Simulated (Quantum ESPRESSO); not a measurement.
**Grüneisen parameters and expansion of Be2C (Fm-3m)**

Aim: how the vibrations of Be2C shift with volume, and the expansion that follows.

What experiment has found for this phase:
- heat capacity C_P per formula unit 43.3 J/mol/K near room temperature (given in “High-Throughput Prediction of Finite-Temperature Properties using the Quasi-Harmonic Approximation”, 2016, arXiv:1603.06924)

Main program and level: Quantum ESPRESSO 7.5; DFT LDA, scalar-relativistic, plane waves, GBRV ultrasoft pseudopotentials.

The database entry behind the starting cell differs from later determinations by our own check (0.1 to 0.3 % short, probably kX units), so it need not match the best structure at ambient conditions.

**1. The structure**

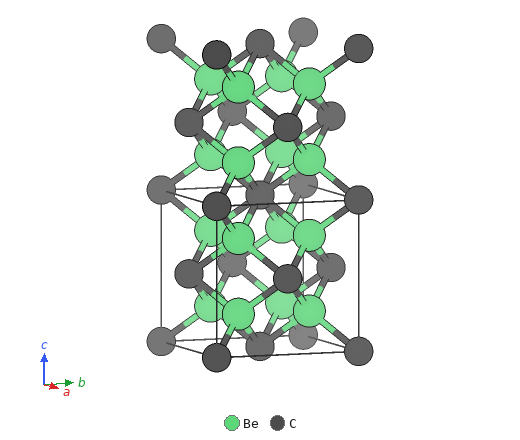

The starting structure, seen slightly off an axis (beryllium green, carbon dark grey). 1×1×2 cells are drawn. This picture shows the conventional cell, with its axes. Some periodic images of atoms are drawn too.

**2. A first coarse run**

A cheap single point shows whether the cell is a metal or an insulator and how far it is from rest; that sets the k-mesh and the occupations of what follows.

Input file probe.in:

```
&CONTROL
  calculation = 'scf'
  prefix      = 'x'
  outdir      = './tmp'
  pseudo_dir  = './pseudo'
  tprnfor     = .true.
  tstress     = .true.
  verbosity   = 'high'
/
&SYSTEM
  ibrav       = 0
  nat         = 3
  ntyp        = 2
  ecutwfc     = 45.0
  ecutrho     = 270.0
  occupations = 'smearing'
  smearing    = 'gaussian'
  degauss     = 0.01
/
&ELECTRONS
  conv_thr         = 1.0d-07
  mixing_beta      = 0.7
  electron_maxstep = 100
/
ATOMIC_SPECIES
 Be      9.0122  Be.upf
 C      12.0110  C.upf
CELL_PARAMETERS angstrom
     0.000000000    2.165000000    2.165000000
     2.165000000    0.000000000    2.165000000
     2.165000000    2.165000000    0.000000000
ATOMIC_POSITIONS crystal
 Be     0.250000000   0.250000000   0.250000000
 Be     0.750000000   0.750000000   0.750000000
 C      0.000000000   0.000000000   0.000000000
K_POINTS automatic
 8 8 8 0 0 0
```

Command:

```bash
$ OMP_NUM_THREADS=1 mpirun -n 4 pw.x -nk 4 -in probe.in > probe.out
```

Output:

```text
Program PWSCF v.7.5

     This program is part of the open-source Quantum ESPRESSO suite
     for quantum simulation of materials; please cite
         "P. Giannozzi et al., J. Phys.:Condens. Matter 21 395502 (2009);
         "P. Giannozzi et al., J. Phys.:Condens. Matter 29 465901 (2017);
         "P. Giannozzi et al., J. Chem. Phys. 152 154105 (2020);
     in publications or presentations arising from this work. More details at

     Message from routine setup:
     using ibrav=0 with symmetry is DISCOURAGED, use correct ibrav instead

     G-vector sticks info
     --------------------
     sticks:   dense  smooth     PW     G-vecs:    dense   smooth      PW
     Sum         625     421    139                10177     5601    1067

     Using Slab Decomposition

     bravais-lattice index     =            0
     lattice parameter (alat)  =       5.7859  a.u.
     unit-cell volume          =     136.9621 (a.u.)^3
     number of atoms/cell      =            3
     number of atomic types    =            2
     number of electrons       =        12.00
     number of Kohn-Sham states=           10
     kinetic-energy cutoff     =      45.0000  Ry
     charge density cutoff     =     270.0000  Ry
     scf convergence threshold =      1.0E-07
     mixing beta               =       0.7000
     number of iterations used =            8  plain     mixing
     Exchange-correlation= SLA  PZ   NOGX NOGC
                           (   1   1   0   0   0   0   0)

     celldm(1)=   5.785911  celldm(2)=   0.000000  celldm(3)=   0.000000
     celldm(4)=   0.000000  celldm(5)=   0.000000  celldm(6)=   0.000000

     crystal axes: (cart. coord. in units of alat)
               a(1) = (   0.000000   0.707107   0.707107 )
               a(2) = (   0.707107   0.000000   0.707107 )
               a(3) = (   0.707107   0.707107   0.000000 )

     reciprocal axes: (cart. coord. in units 2 pi/alat)
               b(1) = ( -0.707107  0.707107  0.707107 )
               b(2) = (  0.707107 -0.707107  0.707107 )
               b(3) = (  0.707107  0.707107 -0.707107 )

     PseudoPot. # 1 for Be read from file:
     ./pseudo/Be.upf
     Pseudo is Ultrasoft, Zval =  4.0
     Using radial grid of  769 points,  6 beta functions with:
                l(1) =   0
                l(2) =   0
                l(3) =   0
                l(4) =   1
                l(5) =   1
                l(6) =   2
     Q(r) pseudized with 10 coefficients,  rinner =    1.000   1.000   1.000
                                                       1.000   1.000

     PseudoPot. # 2 for C  read from file:
     ./pseudo/C.upf
     Pseudo is Ultrasoft + core correction, Zval =  4.0
     Using radial grid of  721 points,  4 beta functions with:
                l(1) =   0
                l(2) =   0
                l(3) =   1
                l(4) =   1
     Q(r) pseudized with  8 coefficients,  rinner =    1.100   1.100   1.100

     atomic species   valence    mass     pseudopotential
     Be                4.00     9.01220     Be( 1.00)
     C                 4.00    12.01100     C ( 1.00)

     48 Sym. Ops., with inversion, found

                                    s                        frac. trans.

      isym =  1     identity

 cryst.   s( 1) = (     1          0          0      )
                  (     0          1          0      )
                  (     0          0          1      )

 cart.    s( 1) = (  1.0000000 -0.0000000  0.0000000 )
                  ( -0.0000000  1.0000000  0.0000000 )
                  ( -0.0000000  0.0000000  1.0000000 )

      isym =  2     180 deg rotation - cart. axis [0,0,1]

 cryst.   s( 2) = (     0          1         -1      )
                  (     1          0         -1      )
                  (     0          0         -1      )

 cart.    s( 2) = ( -1.0000000  0.0000000  0.0000000 )
                  (  0.0000000 -1.0000000  0.0000000 )
                  (  0.0000000 -0.0000000  1.0000000 )

      isym =  3     180 deg rotation - cart. axis [0,1,0]

 cryst.   s( 3) = (     0         -1          1      )
                  (     0         -1          0      )
                  (     1         -1          0      )

 cart.    s( 3) = ( -1.0000000 -0.0000000 -0.0000000 )
                  (  0.0000000  1.0000000 -0.0000000 )
                  (  0.0000000  0.0000000 -1.0000000 )

      isym =  4     180 deg rotation - cart. axis [1,0,0]

 cryst.   s( 4) = (    -1          0          0      )
                  (    -1          0          1      )
                  (    -1          1          0      )

 cart.    s( 4) = (  1.0000000  0.0000000 -0.0000000 )
                  ( -0.0000000 -1.0000000 -0.0000000 )
                  ( -0.0000000 -0.0000000 -1.0000000 )

      isym =  5     180 deg rotation - cart. axis [1,1,0]

 cryst.   s( 5) = (    -1          0          1      )
[...]
cart.    s( 5) = ( -0.0000000  1.0000000 -0.0000000 )
[...]
isym =  6     180 deg rotation - cart. axis [1,-1,0]

 cryst.   s( 6) = (     0         -1          0      )
[...]
cart.    s( 6) = (  0.0000000 -1.0000000 -0.0000000 )
[...]
isym =  7      90 deg rotation - cart. axis [0,0,-1]

 cryst.   s( 7) = (     0          1          0      )
[...]
cart.    s( 7) = (  0.0000000  1.0000000  0.0000000 )
[...]
isym =  8      90 deg rotation - cart. axis [0,0,1]

 cryst.   s( 8) = (     1          0         -1      )
[...]
cart.    s( 8) = ( -0.0000000 -1.0000000  0.0000000 )
[...]
isym =  9     180 deg rotation - cart. axis [1,0,1]

 cryst.   s( 9) = (    -1          1          0      )
[...]
cart.    s( 9) = (  0.0000000  0.0000000  1.0000000 )
[...]
isym = 10     180 deg rotation - cart. axis [-1,0,1]

 cryst.   s(10) = (     0          0         -1      )
[...]
cart.    s(10) = ( -0.0000000  0.0000000 -1.0000000 )
[...]
isym = 11      90 deg rotation - cart. axis [0,1,0]

 cryst.   s(11) = (     0          0          1      )
[...]
cart.    s(11) = ( -0.0000000 -0.0000000  1.0000000 )
[...]
isym = 12      90 deg rotation - cart. axis [0,-1,0]

 cryst.   s(12) = (     1         -1          0      )
[...]
cart.    s(12) = (  0.0000000 -0.0000000 -1.0000000 )
[...]
isym = 13     180 deg rotation - cart. axis [0,1,1]

[...]
occupation numbers
[...]
k = 0.3536 0.0000 0.0000 (   713 PWs)   bands (ev):

[...]
occupation numbers
[...]
k = 0.4419 0.0884-0.0884 (   697 PWs)   bands (ev):

[...]
occupation numbers
[...]
k =-0.1768-0.5303 0.5303 (   701 PWs)   bands (ev):

[...]
occupation numbers
[...]
k =-0.0884-0.4419 0.4419 (   700 PWs)   bands (ev):

[...]
occupation numbers
[...]
k = 0.0000-0.3536 0.3536 (   688 PWs)   bands (ev):

[...]
k = 0.5303-0.0000 0.0000 (   700 PWs)   bands (ev):

[...]
k =-0.0884-0.6187 0.6187 (   704 PWs)   bands (ev):

[...]
k = 0.0000-0.5303 0.5303 (   706 PWs)   bands (ev):

[...]
k =-0.7071 0.0000 0.0000 (   692 PWs)   bands (ev):

[...]
k = 0.3536 0.1768 0.0000 (   700 PWs)   bands (ev):

[...]
occupation numbers
[...]
k =-0.2652-0.4419 0.6187 (   698 PWs)   bands (ev):

[...]
occupation numbers
[...]
k =-0.1768-0.3536 0.5303 (   702 PWs)   bands (ev):

[...]
occupation numbers
[...]
k =-0.1768-0.5303 0.7071 (   691 PWs)   bands (ev):

[...]
occupation numbers
[...]
k =-0.0884-0.4419 0.6187 (   705 PWs)   bands (ev):

   -87.9827 -87.9776  -1.3698   2.8104   4.3663   5.2244  14.2908  18.1332
    18.6660  21.6831

     occupation numbers
     1.0000   1.0000   1.0000   1.0000   1.0000   1.0000   0.0000   0.0000
     0.0000   0.0000

          k = 0.0000-0.3536 0.5303 (   701 PWs)   bands (ev):

   -87.9821 -87.9782  -1.5619   2.7362   4.2668   5.9159  15.0514  17.5971
    18.9360  21.4078

     occupation numbers
     1.0000   1.0000   1.0000   1.0000   1.0000   1.0000   0.0000   0.0000
     0.0000   0.0000

          k =-0.7071 0.1768-0.0000 (   706 PWs)   bands (ev):

   -87.9848 -87.9754  -1.2833   3.3625   4.2410   4.7143  12.7753  16.6686
    20.9127  23.2198

     occupation numbers
     1.0000   1.0000   1.0000   1.0000   1.0000   1.0000   0.0000   0.0000
     0.0000   0.0000

          k =-0.7071 0.3536 0.0000 (   700 PWs)   bands (ev):

   -87.9801 -87.9801  -1.1008   3.5494   3.9708   3.9708  15.5000  17.9442
    19.3398  19.3398

     occupation numbers
     1.0000   1.0000   1.0000   1.0000   1.0000   1.0000   0.0000   0.0000
     0.0000   0.0000

     the Fermi energy is    10.4489 ev

!    total energy              =     -67.58149012 Ry
     estimated scf accuracy    <          8.0E-09 Ry
     smearing contrib. (-TS)   =      -0.00000000 Ry
     internal energy E=F+TS    =     -67.58149012 Ry

     The total energy is F=E-TS. E is the sum of the following terms:
     one-electron contribution =     -27.06049524 Ry
     hartree contribution      =      10.35461622 Ry
     xc contribution           =     -13.44594957 Ry
     ewald contribution        =     -37.42966153 Ry

     convergence has been achieved in   8 iterations

     Forces acting on atoms (cartesian axes, Ry/au):

     atom    1 type  1   force =     0.00000000    0.00000000   -0.00000000
     atom    2 type  1   force =    -0.00000000   -0.00000000    0.00000000
     atom    3 type  2   force =     0.00000000   -0.00000000   -0.00000000
     The non-local contrib.  to forces
     atom    1 type  1   force =    -0.00000000   -0.00000000    0.00000000
     atom    2 type  1   force =     0.00000000    0.00000000   -0.00000000
     atom    3 type  2   force =     0.00000000   -0.00000000    0.00000000
     The ionic contribution  to forces
     atom    1 type  1   force =     0.00000000    0.00000000    0.00000000
     atom    2 type  1   force =    -0.00000000    0.00000000    0.00000000
     atom    3 type  2   force =     0.00000000    0.00000000    0.00000000
     The local contribution  to forces
     atom    1 type  1   force =    -0.00000000   -0.00000000   -0.00000000
     atom    2 type  1   force =    -0.00000000   -0.00000000   -0.00000000
     atom    3 type  2   force =     0.00000000    0.00000000    0.00000000
     The core correction contribution to forces
     atom    1 type  1   force =     0.00000000    0.00000000    0.00000000
     atom    2 type  1   force =     0.00000000    0.00000000    0.00000000
     atom    3 type  2   force =     0.00000000    0.00000000    0.00000000
     The Hubbard contrib.    to forces
     atom    1 type  1   force =     0.00000000    0.00000000    0.00000000
     atom    2 type  1   force =     0.00000000    0.00000000    0.00000000
     atom    3 type  2   force =     0.00000000    0.00000000    0.00000000
     The SCF correction term to forces
     atom    1 type  1   force =    -0.00000000    0.00000000   -0.00000000
     atom    2 type  1   force =     0.00000000   -0.00000000    0.00000000
     atom    3 type  2   force =    -0.00000000   -0.00000000    0.00000000

     Total force =     0.000000     Total SCF correction =     0.000000

     Computing stress (Cartesian axis) and pressure

          total   stress  (Ry/bohr**3)                   (kbar)     P=      -85.33
  -0.00058007  -0.00000000  -0.00000000          -85.33       -0.00       -0.00
  -0.00000000  -0.00058007  -0.00000000           -0.00      -85.33       -0.00
  -0.00000000  -0.00000000  -0.00058007           -0.00       -0.00      -85.33

     kinetic stress (kbar)  10167.77      0.00     -0.00
                                0.00  10167.77      0.00
                               -0.00      0.00  10167.77

     local   stress (kbar)   4510.53     -0.00     -0.00
                               -0.00   4510.53     -0.00
                               -0.00     -0.00   4510.53

     nonloc. stress (kbar)   -576.45      0.00      0.00
                                0.00   -576.45     -0.00
                                0.00     -0.00   -576.45

     hartree stress (kbar)   3707.15     -0.00      0.00
                               -0.00   3707.15      0.00
                                0.00      0.00   3707.15

     exc-cor stress (kbar)  -4342.38      0.00      0.00
                                0.00  -4342.38      0.00
                                0.00      0.00  -4342.38

     corecor stress (kbar)   -151.42     -0.00      0.00
                               -0.00   -151.42      0.00
                                0.00      0.00   -151.42

     ewald   stress (kbar) -13400.53      0.00      0.00
                                0.00 -13400.53      0.00
                                0.00      0.00 -13400.53

     hubbard stress (kbar)      0.00      0.00      0.00
                                0.00      0.00      0.00
                                0.00      0.00      0.00

     DFT-D   stress (kbar)      0.00      0.00      0.00
[...]
XDM     stress (kbar)      0.00      0.00      0.00
[...]
dft-nl  stress (kbar)      0.00      0.00      0.00
                                0.00      0.00      0.00
                                0.00      0.00      0.00

     TS-vdW  stress (kbar)      0.00      0.00      0.00
                                0.00      0.00      0.00
                                0.00      0.00      0.00

     MDB     stress (kbar)      0.00      0.00      0.00
                                0.00      0.00      0.00
                                0.00      0.00      0.00

     3D-RISM stress (kbar)      0.00      0.00      0.00
                                0.00      0.00      0.00
                                0.00      0.00      0.00

     Writing all to output data dir ./tmp/x.save/ :
     XML data file, charge density, pseudopotentials, collected wavefunctions

   JOB DONE.
```

Elapsed: 2.6 s, on 4 MPI ranks of Arm Neoverse N1, shared host.

Numbers from this step:

| Item | Value |
| --- | --- |
| volume per atom | 6.765 Å³ |
| pressure | -8.533 GPa |
| gap on the k-mesh | 1.183 eV |

The start is under -8.5 GPa at this level and looks like an insulator or semiconductor on this mesh.

(Continued in part 2 of 8.)

[Logs are printed without paths, hosts, clocks, repeated set-up lines and the standing remarks that a program may print on its own settings, such as how far it seeks lower states.]

[Hosts, paths, dates, database ids (printed as entryN), source tags and the programs' standing remarks are cut or masked in the printed files.]

[A step with changed settings may run another functional than the one named; its input shows which.]

[Of the runs on displaced cells, only some may be shown.]
